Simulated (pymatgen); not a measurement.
# Which structure gives this powder pattern?

A compound of potassium and iodine in the ratio 1 : 1, with a density of 3.13 g/cm³, gives this powder pattern with Cu Kα₁ radiation (1.5406 Å). What is its structure?

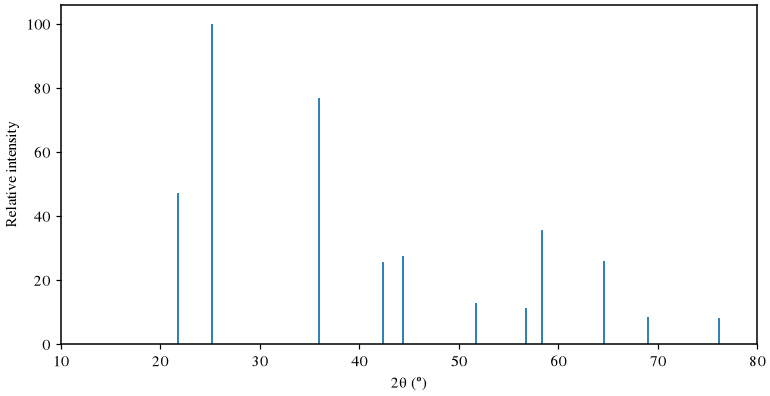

## Solution

1. With Cu Kα₁ radiation (1.5406 Å) the first seven lines stand at 2θ = 21.77°, 25.19°, 35.92°, 42.39°, 44.38°, 51.71° and 56.74°. Their sin² θ stand to each other as 3, 4, 8, 11, 12, 16 and 19, sums of three squares. Only lines with all indices odd or all even occur, so the lattice is face-centred cubic, with a = 7.065 Å.
2. A formula unit weighs 166.0 g/mol. With the density of 3.13 g/cm³ the cell holds ρa³N_A/M = 4.00 of them, so four.
3. Four potassium atoms on a face-centred lattice leave two likely places for the four iodine atoms: halfway along the edges (rock salt) or at a quarter of the cell's diagonals (zinc blende). In rock salt the two kinds scatter in phase for (200) and in opposite phase for (111); in zinc blende it is (200) that they weaken. Counting electrons, (200) should have about 2.5 times the intensity of (111) in rock salt and 0.20 times in zinc blende. The pattern shows 2.1, so it is rock salt.

KI has the rock salt structure, space group Fm3̄m, a = 7.066 Å. Each atom has six neighbours of the other kind at a/2 = 3.53 Å. (The pattern is a simulation.)

Measured cost: 2.4 s on 1 thread of Arm Neoverse N1, shared host (pymatgen, X-ray powder pattern, KI).
